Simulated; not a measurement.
# C₂H₈AlNO: a spread of methods and bases

How do the results and run time of C₂H₈AlNO respond when the settings are drawn wide?

Computed with an electronic-structure code, Gaussian basis. Level: the settings change from run to run.

**1. The geometry**

The geometry comes from an earlier relaxation with PBE0-D4 in a triple-zeta def2 set; it is a stationary point, not always the lowest conformer.

13 atoms, charge 0, spin multiplicity 1.

Atoms are counted from 1 here; the program's logs count them from 0.

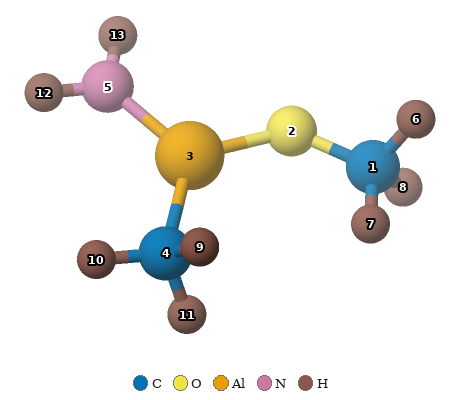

The structure; carbon blue, oxygen yellow, aluminium amber, nitrogen pink, hydrogen brown; atoms are numbered from 1 in the order of the file.

**2. SVWN5/def2-TZVPD**

Set apart from the defaults: unrestricted orbitals, atoms shaken by 0.15 Å, finite nuclei, a point charge of 2.00 e beside it, the search for lower states set to light.

File in.yaml:

```yaml
crystal:
  periodic: [false, false, false]
  atoms:
    - {symbol: C, position_ang: [-1.721490, 0.381249, -2.054349]}
    - {symbol: O, position_ang: [-0.818806, -0.579811, -0.700403]}
    - {symbol: Al, position_ang: [-0.157454, -0.567054, 0.147769]}
    - {symbol: C, position_ang: [1.728001, 1.101305, 0.481083]}
    - {symbol: N, position_ang: [-0.333000, -2.013107, 1.844912]}
    - {symbol: H, position_ang: [-2.340767, 0.816413, -1.717696]}
    - {symbol: H, position_ang: [-0.483816, 0.989390, -2.061180]}
    - {symbol: H, position_ang: [-1.485894, -0.232034, -2.939218]}
    - {symbol: H, position_ang: [1.097966, 1.992388, 0.230226]}
    - {symbol: H, position_ang: [2.258088, 0.926453, 1.139188]}
    - {symbol: H, position_ang: [2.350910, 0.865381, -0.717297]}
    - {symbol: H, position_ang: [0.672543, -1.625217, 2.853499]}
    - {symbol: H, position_ang: [-0.968413, -2.552263, 1.942578]}
basis:
  gaussian: {orbitals: def2-TZVPD, nuclear_model: gaussian, point_charges: [{charge: 2.00, position_ang: [7.072, -0.489, 0.028]}]}
magnetization: {spin_polarized: true, initial_magnetization: 0}
hamiltonian: {xc: {name: SVWN5}}
scf: {lower_state_search: light}
output: {forces: true}
```

Started as:

```bash
$ dft run in.yaml --threads 4 --pin off --events-out ev --progress --plain --max-ram 10444MiB
```

The program printed, shortened:

```text
Functional definition: SVWN5
  name "SVWN5"
  cite "Dirac, Proc. Camb. Phil. Soc. 26, 376 (1930) doi:10.1017/S0305004100016108"
  cite "Slater, Phys. Rev. 81, 385 (1951) doi:10.1103/PhysRev.81.385"
  cite "Vosko, Wilk & Nusair, Can. J. Phys. 58, 1200 (1980) doi:10.1139/p80-159"
[...]
1383 factors; their error is unknown
[...]
mean field -12236.70201146 eV, -449.6905045866 hartree, gradient 6.1e-5 eV, S^2 0.000000; 2 other end points of the search recorded, 0 dependent functions left out
[...]
reference -12236.70207820 eV, -449.6905070393 hartree; 24, 24 occupied and 242, 242 virtual orbitals, 1383 factors
Total energy: -12236.70207820 eV, -449.6905070393 hartree
Atom 0 at    -1.721490     0.381249    -2.054349 Å, force    23.118178   -11.188324    -6.594814 eV/Å
Atom 1 at    -0.818806    -0.579811    -0.700403 Å, force   -65.441267     2.114584   -83.669513 eV/Å
Atom 2 at    -0.157454    -0.567054     0.147769 Å, force    64.526325    -1.255244    85.145266 eV/Å
Atom 3 at     1.728001     1.101305     0.481083 Å, force   -10.202684     0.795322   -16.887844 eV/Å
Atom 4 at    -0.333000    -2.013107     1.844912 Å, force    15.533057    13.755261    -2.219681 eV/Å
Atom 5 at    -2.340767     0.816413    -1.717696 Å, force   -15.500086    10.148249     8.170142 eV/Å
Atom 6 at    -0.483816     0.989390    -2.061180 Å, force    -4.125484    -0.827963    -0.093663 eV/Å
Atom 7 at    -1.485894    -0.232034    -2.939218 Å, force    -1.460230    -0.042976     0.352767 eV/Å
Atom 8 at     1.097966     1.992388     0.230226 Å, force     0.911833    -0.339715     0.872336 eV/Å
Atom 9 at     2.258088     0.926453     1.139188 Å, force     9.279121    -2.584308    12.180822 eV/Å
Atom 10 at     2.350910     0.865381    -0.717297 Å, force    -1.524494     0.595046     3.374215 eV/Å
Atom 11 at     0.672543    -1.625217     2.853499 Å, force    -4.299651    -1.885296    -3.416186 eV/Å
Atom 12 at    -0.968413    -2.552263     1.942578 Å, force   -10.615002    -9.333377     2.759318 eV/Å
Dipole moment:    -1.042668     0.349051    -0.802887 e Å
```

It took 4.3 s on 4 threads of Arm Neoverse V1, shared host.

Largest force 106.841 eV/Å, dipole 6.54 D, ⟨S²⟩ 0.000.

**3. HF/def2-TZVPD**

This run has multiplicity 3, atoms shaken by 0.08 Å, density fitting with cc-pVTZ-jkfit.

File in.yaml:

```yaml
crystal:
  periodic: [false, false, false]
  atoms:
    - {symbol: C, position_ang: [-1.485444, 0.388777, -1.759978]}
    - {symbol: O, position_ang: [-1.078538, -0.413589, -0.687116]}
    - {symbol: Al, position_ang: [0.142564, -0.439641, 0.544804]}
    - {symbol: C, position_ang: [1.619079, 0.846164, 0.606356]}
    - {symbol: N, position_ang: [-0.040226, -1.578968, 1.829202]}
    - {symbol: H, position_ang: [-2.566495, 0.924923, -1.645569]}
    - {symbol: H, position_ang: [-0.641992, 1.096636, -2.038888]}
    - {symbol: H, position_ang: [-1.473539, -0.407308, -2.461421]}
    - {symbol: H, position_ang: [1.192707, 2.055909, 0.406992]}
    - {symbol: H, position_ang: [2.172646, 0.873663, 1.334631]}
    - {symbol: H, position_ang: [2.219155, 0.793921, -0.453494]}
    - {symbol: H, position_ang: [0.772907, -1.483222, 2.483595]}
    - {symbol: H, position_ang: [-0.799387, -2.258390, 1.831896]}
basis:
  gaussian: {orbitals: def2-TZVPD, fitting: {mean_field: cc-pVTZ-jkfit}}
magnetization: {spin_polarized: true, initial_magnetization: 2}
hamiltonian: {xc: {name: HF}}
output: {forces: true}
```

Same command.

The program printed, shortened:

```text
Functional definition: HF
  name "HF"
  cite "Fock, Z. Phys. 61, 126 (1930) doi:10.1007/BF01340294"
  parent pbe
[...]
677 factors; integrals over basis functions are off by at most 7.0e-1 eV
[...]
mean field -12287.15573316 eV, -451.5446446605 hartree, gradient 3.6e-6 eV, S^2 2.008967; 4 other end points of the search recorded, 0 dependent functions left out
[...]
reference -12287.15573316 eV, -451.5446446605 hartree; 25, 23 occupied and 241, 243 virtual orbitals, 677 factors
Total energy: -12287.15573316 eV, -451.5446446605 hartree
Atom 0 at    -1.485444     0.388777    -1.759978 Å, force     0.024551     0.540347     0.178746 eV/Å
Atom 1 at    -1.078538    -0.413589    -0.687116 Å, force     0.812007     0.686621     3.078706 eV/Å
Atom 2 at     0.142564    -0.439641     0.544804 Å, force    -0.196380     3.555816    -5.346530 eV/Å
Atom 3 at     1.619079     0.846164     0.606356 Å, force    -6.320419     3.608686   -11.496895 eV/Å
Atom 4 at    -0.040226    -1.578968     1.829202 Å, force    -0.114313    -1.490958     2.139359 eV/Å
Atom 5 at    -2.566495     0.924923    -1.645569 Å, force     3.093898    -1.457427    -0.106061 eV/Å
Atom 6 at    -0.641992     1.096636    -2.038888 Å, force    -1.660392    -0.423920     0.366976 eV/Å
Atom 7 at    -1.473539    -0.407308    -2.461421 Å, force    -0.992647     0.503842    -1.910188 eV/Å
Atom 8 at     1.192707     2.055909     0.406992 Å, force     0.893708    -3.605132     1.006409 eV/Å
Atom 9 at     2.172646     0.873663     1.334631 Å, force     6.204867     0.204030     7.583703 eV/Å
Atom 10 at     2.219155     0.793921    -0.453494 Å, force    -1.188853    -0.387942     2.939822 eV/Å
Atom 11 at     0.772907    -1.483222     2.483595 Å, force    -0.847331    -1.179401     0.540125 eV/Å
Atom 12 at    -0.799387    -2.258390     1.831896 Å, force     0.291304    -0.554561     1.025827 eV/Å
Dipole moment:    -0.256251     0.281153    -0.007896 e Å
```

It took 57 s on 4 threads of Arm Neoverse V1, shared host; peak memory 0.59 GiB.

Largest force 13.607 eV/Å, dipole 1.83 D, ⟨S²⟩ 2.009.

**4. PBE0/pcseg-2**

Set apart from the defaults: relativity set to scalar, the search for lower states set to light.

File in.yaml:

```yaml
crystal:
  periodic: [false, false, false]
  atoms:
    - {symbol: C, position_ang: [-1.384588, 0.307549, -1.780280]}
    - {symbol: O, position_ang: [-1.114828, -0.433987, -0.632556]}
    - {symbol: Al, position_ang: [0.097526, -0.383584, 0.547859]}
    - {symbol: C, position_ang: [1.541029, 0.920236, 0.488565]}
    - {symbol: N, position_ang: [-0.041860, -1.591845, 1.826335]}
    - {symbol: H, position_ang: [-2.370428, 0.781192, -1.706918]}
    - {symbol: H, position_ang: [-0.646228, 1.101398, -1.959332]}
    - {symbol: H, position_ang: [-1.393792, -0.342761, -2.662661]}
    - {symbol: H, position_ang: [1.154550, 1.943656, 0.515801]}
    - {symbol: H, position_ang: [2.231465, 0.806134, 1.328166]}
    - {symbol: H, position_ang: [2.123882, 0.827597, -0.432945]}
    - {symbol: H, position_ang: [0.598087, -1.690648, 2.596268]}
    - {symbol: H, position_ang: [-0.774314, -2.279737, 1.886296]}
basis:
  gaussian: {orbitals: pcseg-2}
hamiltonian: {xc: {name: PBE0}, pseudopotentials: {relativity: scalar}}
scf: {lower_state_search: light}
```

Same command.

The program printed:

```text
Functional definition: PBE0
  name "PBE0"
  cite "Adamo & Barone, J. Chem. Phys. 110, 6158 (1999) doi:10.1063/1.478522"
  cite "Perdew, Burke & Ernzerhof, Phys. Rev. Lett. 77, 3865 (1996) doi:10.1103/PhysRevLett.77.3865"
  parent pbe
  parameter a = 0.25
  parameter kappa = 0.804
  parameter beta = 0.06672455060314922
  exchange = (1 - a)*pbe_x(kappa = kappa, mu = beta*pi^2/3) + a*exact_x
  correlation = pbe_c(beta = beta)
1316 factors; their error is unknown
mean field evaluation 1: about -12329.7268 eV, gradient 9.6e1 eV
mean field evaluation 2: about -12311.9221 eV, gradient 1.3e2 eV
mean field evaluation 4: about -12347.6289 eV, gradient 7.6e0 eV
mean field evaluation 8: about -12347.7808 eV, gradient 4.6e-1 eV
mean field evaluation 16: about -12347.7810 eV, gradient 2.9e-5 eV
mean field -12347.78103358 eV, -453.7725833575 hartree, gradient 2.9e-5 eV, S^2 0.000000; 0 other end points of the search recorded, 0 dependent functions left out
reference -12347.78107954 eV, -453.7725850467 hartree; 24, 24 occupied and 242, 242 virtual orbitals, 1316 factors
Total energy: -12347.78107954 eV, -453.7725850467 hartree
Relativity: scalar
```

Wall time 2.6 s (4 threads of Arm Neoverse V1, shared host).

**5. CAM-B3LYP/ANO-RCC-VTZP**

Set apart from the defaults: D3(BJ) dispersion.

Changes to in.yaml since step 4:

```diff
@@ -17,4 +17,4 @@
 basis:
-  gaussian: {orbitals: pcseg-2}
-hamiltonian: {xc: {name: PBE0}, pseudopotentials: {relativity: scalar}}
-scf: {lower_state_search: light}
+  gaussian: {orbitals: ANO-RCC-VTZP}
+hamiltonian: {xc: {name: CAM-B3LYP}, dispersion: d3bj}
+output: {forces: true}
```

Launched as before.

The program printed, shortened:

```text
Functional definition: CAM-B3LYP
  name "CAM-B3LYP"
  cite "Yanai, Tew & Handy, Chem. Phys. Lett. 393, 51 (2004) doi:10.1016/j.cplett.2004.06.011"
  cite "Iikura, Tsuneda, Yanai & Hirao, J. Chem. Phys. 115, 3540 (2001) doi:10.1063/1.1383587"
  cite "Becke, Phys. Rev. A 38, 3098 (1988) doi:10.1103/PhysRevA.38.3098"
  cite "Lee, Yang & Parr, Phys. Rev. B 37, 785 (1988) doi:10.1103/PhysRevB.37.785"
  cite "Vosko, Wilk & Nusair, Can. J. Phys. 58, 1200 (1980) doi:10.1139/p80-159"
[...]
  # Exact exchange under (alpha + beta erf(omega r))/r, Becke's under what is left of 1/r.
[...]
1727 factors; their error is unknown
547 factors; integrals over basis functions are off by at most 1.1e-5 eV
[...]
mean field -12356.79119245 eV, -454.1037005886 hartree, gradient 2.4e-5 eV, S^2 0.000000; 0 other end points of the search recorded, 0 dependent functions left out
[...]
Atom 3 at     1.541029     0.920236     0.488565 Å, force     0.015441     0.022420    -0.008798 eV/Å
Atom 4 at    -0.041860    -1.591845     1.826335 Å, force     0.002862     0.002224     0.000487 eV/Å
Atom 5 at    -2.370428     0.781192    -1.706918 Å, force     0.114151    -0.060524     0.002590 eV/Å
Atom 6 at    -0.646228     1.101398    -1.959332 Å, force    -0.070262    -0.097384     0.042588 eV/Å
Atom 7 at    -1.393792    -0.342761    -2.662661 Å, force     0.003801     0.066375     0.110681 eV/Å
Atom 8 at     1.154550     1.943656     0.515801 Å, force     0.043040    -0.102651    -0.002040 eV/Å
Atom 9 at     2.231465     0.806134     1.328166 Å, force    -0.071965     0.012153    -0.087516 eV/Å
Atom 10 at     2.123882     0.827597    -0.432945 Å, force    -0.056943     0.011295     0.094958 eV/Å
Atom 11 at     0.598087    -1.690648     2.596268 Å, force    -0.025429    -0.006534    -0.018092 eV/Å
Atom 12 at    -0.774314    -2.279737     1.886296 Å, force     0.027191     0.019110     0.005748 eV/Å
Dipole moment:     0.133414     0.071088     0.053088 e Å
```

It took 17 s on 4 threads of Arm Neoverse V1, shared host; peak memory 1.4 GiB.

Largest force 0.345 eV/Å, dipole 0.77 D.

**6. HF/def2-SVPD**

This run has multiplicity 3, atoms shaken by 0.15 Å, density fitting with cc-pVTZ-jkfit, relativity set to none, high accuracy.

File in.yaml:

```yaml
crystal:
  periodic: [false, false, false]
  atoms:
    - {symbol: C, position_ang: [-1.348742, 0.305217, -1.546897]}
    - {symbol: O, position_ang: [-1.248149, -0.571797, -0.853738]}
    - {symbol: Al, position_ang: [0.043849, -0.277388, 0.588555]}
    - {symbol: C, position_ang: [1.652565, 0.954110, 0.563446]}
    - {symbol: N, position_ang: [-0.009705, -1.633744, 1.806878]}
    - {symbol: H, position_ang: [-2.530527, 0.918340, -1.806468]}
    - {symbol: H, position_ang: [-0.847155, 0.881360, -1.865841]}
    - {symbol: H, position_ang: [-1.526961, -0.430365, -2.562625]}
    - {symbol: H, position_ang: [1.259773, 1.792757, 0.810386]}
    - {symbol: H, position_ang: [2.064302, 0.793740, 1.583255]}
    - {symbol: H, position_ang: [1.972939, 0.759685, -0.438236]}
    - {symbol: H, position_ang: [0.892438, -1.761232, 2.463161]}
    - {symbol: H, position_ang: [-0.856171, -2.373408, 1.906518]}
basis:
  gaussian: {orbitals: def2-SVPD, fitting: {mean_field: cc-pVTZ-jkfit}}
magnetization: {spin_polarized: true, initial_magnetization: 2}
hamiltonian: {xc: {name: HF}, pseudopotentials: {relativity: none}}
accuracy: high
output: {forces: true}
```

The command is unchanged.

The program printed, shortened:

```text
Functional definition: HF
  name "HF"
  cite "Fock, Z. Phys. 61, 126 (1930) doi:10.1007/BF01340294"
  parent pbe
[...]
677 factors; integrals over basis functions are off by at most 1.4e-1 eV
[...]
mean field -12273.43298672 eV, -451.0403430305 hartree, gradient 2.1e-8 eV, S^2 2.049564; 2 other end points of the search recorded, 0 dependent functions left out
[...]
reference -12273.43298672 eV, -451.0403430305 hartree; 25, 23 occupied and 146, 148 virtual orbitals, 677 factors
Total energy: -12273.43298672 eV, -451.0403430305 hartree
Atom 0 at    -1.348742     0.305217    -1.546897 Å, force   -19.289225    -2.234696    -5.946090 eV/Å
Atom 1 at    -1.248149    -0.571797    -0.853738 Å, force     2.224059   -11.526717    10.236203 eV/Å
Atom 2 at     0.043849    -0.277388     0.588555 Å, force    -0.419819     1.310169     3.365255 eV/Å
Atom 3 at     1.652565     0.954110     0.563446 Å, force     0.172387    -6.675368     0.417633 eV/Å
Atom 4 at    -0.009705    -1.633744     1.806878 Å, force     0.271258    -2.609389     1.219994 eV/Å
Atom 5 at    -2.530527     0.918340    -1.806468 Å, force     2.596511    -2.191788     0.990281 eV/Å
Atom 6 at    -0.847155     0.881360    -1.865841 Å, force    14.447206    14.528340    -6.283756 eV/Å
Atom 7 at    -1.526961    -0.430365    -2.562625 Å, force    -0.436782     0.903009    -0.496771 eV/Å
Atom 8 at     1.259773     1.792757     0.810386 Å, force    -3.130655     6.508692     0.008911 eV/Å
Atom 9 at     2.064302     0.793740     1.583255 Å, force     1.572959    -1.174891    -1.296062 eV/Å
Atom 10 at     1.972939     0.759685    -0.438236 Å, force     1.990749     0.611605    -0.063541 eV/Å
Atom 11 at     0.892438    -1.761232     2.463161 Å, force    -3.762131    -0.161536    -2.262583 eV/Å
Atom 12 at    -0.856171    -2.373408     1.906518 Å, force     3.763482     2.712569     0.110527 eV/Å
Dipole moment:    -0.211920    -0.294360    -1.075707 e Å
```

Wall time 9 s (4 threads of Arm Neoverse V1, shared host).

Largest force 21.431 eV/Å, dipole 5.45 D, ⟨S²⟩ 2.050.

**7. B2GP-PLYP/6-31G***

Options: charge +1, multiplicity 2, atoms shaken by 0.03 Å, relativity set to none.

File in.yaml:

```yaml
crystal:
  periodic: [false, false, false]
  atoms:
    - {symbol: C, position_ang: [-1.373591, 0.290382, -1.789389]}
    - {symbol: O, position_ang: [-1.104861, -0.419404, -0.596875]}
    - {symbol: Al, position_ang: [0.136216, -0.368225, 0.525653]}
    - {symbol: C, position_ang: [1.565856, 0.932819, 0.509055]}
    - {symbol: N, position_ang: [0.008323, -1.549936, 1.890945]}
    - {symbol: H, position_ang: [-2.313579, 0.761430, -1.708869]}
    - {symbol: H, position_ang: [-0.658183, 1.055674, -1.939348]}
    - {symbol: H, position_ang: [-1.360619, -0.331539, -2.658770]}
    - {symbol: H, position_ang: [1.172315, 2.015670, 0.551824]}
    - {symbol: H, position_ang: [2.243250, 0.780534, 1.280504]}
    - {symbol: H, position_ang: [2.120210, 0.800005, -0.425535]}
    - {symbol: H, position_ang: [0.576696, -1.734766, 2.593359]}
    - {symbol: H, position_ang: [-0.758110, -2.306031, 1.854897]}
basis:
  gaussian: {orbitals: "6-31G*"}
total_charge: 1
magnetization: {spin_polarized: true, initial_magnetization: 1}
hamiltonian: {xc: {name: B2GP-PLYP}, pseudopotentials: {relativity: none}}
```

Launched as before.

The program printed, shortened:

```text
Functional definition: B2GP-PLYP
  name "B2GP-PLYP"
  cite "Karton, Tarnopolsky, Lamère, Schatz & Martin, J. Phys. Chem. A 112, 12868 (2008) doi:10.1021/jp801805p"
  cite "Becke, Phys. Rev. A 38, 3098 (1988) doi:10.1103/PhysRevA.38.3098"
  cite "Lee, Yang & Parr, Phys. Rev. B 37, 785 (1988) doi:10.1103/PhysRevB.37.785"
[...]
970 factors; integrals over basis functions are off by at most 6.9e-4 eV
[...]
mean field -12311.28236606 eV, -452.4312820659 hartree, gradient 4.4e-6 eV, S^2 0.756279; 0 other end points of the search recorded, 0 dependent functions left out
9 core orbitals not correlated: weight in the atoms' cores, before any rotation towards them, 1.000 or more for the frozen orbitals, at most 0.000 for the correlated occupied ones
reference -12311.28248179 eV, -452.4312863187 hartree; 15, 14 occupied and 71, 72 virtual orbitals, 970 factors
second order -19.42055612 eV of doubles, -0.00000000 eV of singles
Total energy: -12318.27388199 eV, -452.6882155373 hartree
```

Run time: 2.3 s. Hardware: 4 threads of Arm Neoverse V1, shared host.

⟨S²⟩ 0.756.

**8. B2GP-PLYP/cc-pVDZ**

Set apart from the defaults: multiplicity 3, finite nuclei.

File in.yaml:

```yaml
crystal:
  periodic: [false, false, false]
  atoms:
    - {symbol: C, position_ang: [-1.384588, 0.307549, -1.780280]}
    - {symbol: O, position_ang: [-1.114828, -0.433987, -0.632556]}
    - {symbol: Al, position_ang: [0.097526, -0.383584, 0.547859]}
    - {symbol: C, position_ang: [1.541029, 0.920236, 0.488565]}
    - {symbol: N, position_ang: [-0.041860, -1.591845, 1.826335]}
    - {symbol: H, position_ang: [-2.370428, 0.781192, -1.706918]}
    - {symbol: H, position_ang: [-0.646228, 1.101398, -1.959332]}
    - {symbol: H, position_ang: [-1.393792, -0.342761, -2.662661]}
    - {symbol: H, position_ang: [1.154550, 1.943656, 0.515801]}
    - {symbol: H, position_ang: [2.231465, 0.806134, 1.328166]}
    - {symbol: H, position_ang: [2.123882, 0.827597, -0.432945]}
    - {symbol: H, position_ang: [0.598087, -1.690648, 2.596268]}
    - {symbol: H, position_ang: [-0.774314, -2.279737, 1.886296]}
basis:
  gaussian: {orbitals: cc-pVDZ, nuclear_model: gaussian}
magnetization: {spin_polarized: true, initial_magnetization: 2}
hamiltonian: {xc: {name: B2GP-PLYP}}
```

Same command.

The program printed, shortened:

```text
Functional definition: B2GP-PLYP
  name "B2GP-PLYP"
  cite "Karton, Tarnopolsky, Lamère, Schatz & Martin, J. Phys. Chem. A 112, 12868 (2008) doi:10.1021/jp801805p"
  cite "Becke, Phys. Rev. A 38, 3098 (1988) doi:10.1103/PhysRevA.38.3098"
  cite "Lee, Yang & Parr, Phys. Rev. B 37, 785 (1988) doi:10.1103/PhysRevB.37.785"
[...]
1049 factors; integrals over basis functions are off by at most 1.4e-3 eV
[...]
mean field -12315.23125672 eV, -452.5764011211 hartree, gradient 2.8e-7 eV, S^2 2.004980; 2 other end points of the search recorded, 0 dependent functions left out
9 core orbitals not correlated: weight in the atoms' cores, before any rotation towards them, 1.000 or more for the frozen orbitals, at most 0.000 for the correlated occupied ones
reference -12315.23139327 eV, -452.5764061389 hartree; 16, 14 occupied and 89, 91 virtual orbitals, 1049 factors
second order -21.54717705 eV of doubles, -0.00000000 eV of singles
Total energy: -12322.98837700 eV, -452.8614700333 hartree
```

It took 9.5 s on 4 threads of Arm Neoverse V1, shared host.

⟨S²⟩ 2.005.

(Continued in part 2 of 2.)
